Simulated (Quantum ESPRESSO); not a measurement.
# Infrared lines of CdTe

CdTe (space group F4̄3m, No. 216), with a = 6.414 Å. Zone-centre modes computed with LDA in Quantum ESPRESSO (a plane-wave cutoff of 544 eV and 8 × 8 × 8 k-points), at the computed lattice constants. Each line is drawn with a width of 4 cm⁻¹, chosen for the plot; the lines are those of transverse modes, and the longitudinal ones of polar modes lie higher.

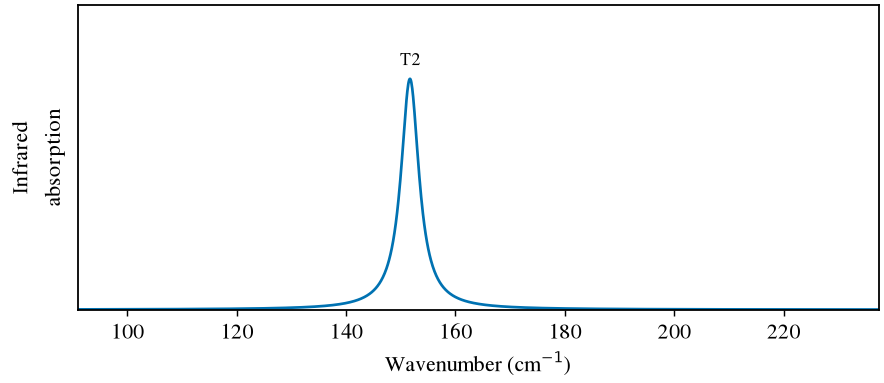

With two atoms in the primitive cell there are 3 optical modes. The two transverse ones lie at 151.7 cm⁻¹; the longitudinal one is lifted by its electric field.

Wall times in the study that this comes from, which may hold more runs than are used here (LDA, CdTe, 2 atoms, k-mesh 8×8×8, cutoff 40 Ry), on shared hosts:

| program | run | hardware | wall time |
| --- | --- | --- | --- |
| Quantum ESPRESSO's pw.x | SCF | 4 MPI ranks of Intel Xeon at 2.50GHz (Skylake/Cascade Lake) | 28 s |
| Quantum ESPRESSO's ph.x | phonons by linear response | 4 MPI ranks of Intel Xeon at 2.50GHz (Skylake/Cascade Lake) | 6.1 min |
| Quantum ESPRESSO's dynmat.x | zone-centre modes, IR and Raman | 1 thread of Intel Xeon at 2.50GHz (Skylake/Cascade Lake) | 1.2 s |

Each time is that of one step. Some steps read the files of earlier runs, which need not all be listed here.

[This study's Quantum ESPRESSO runs used version 7.5.]
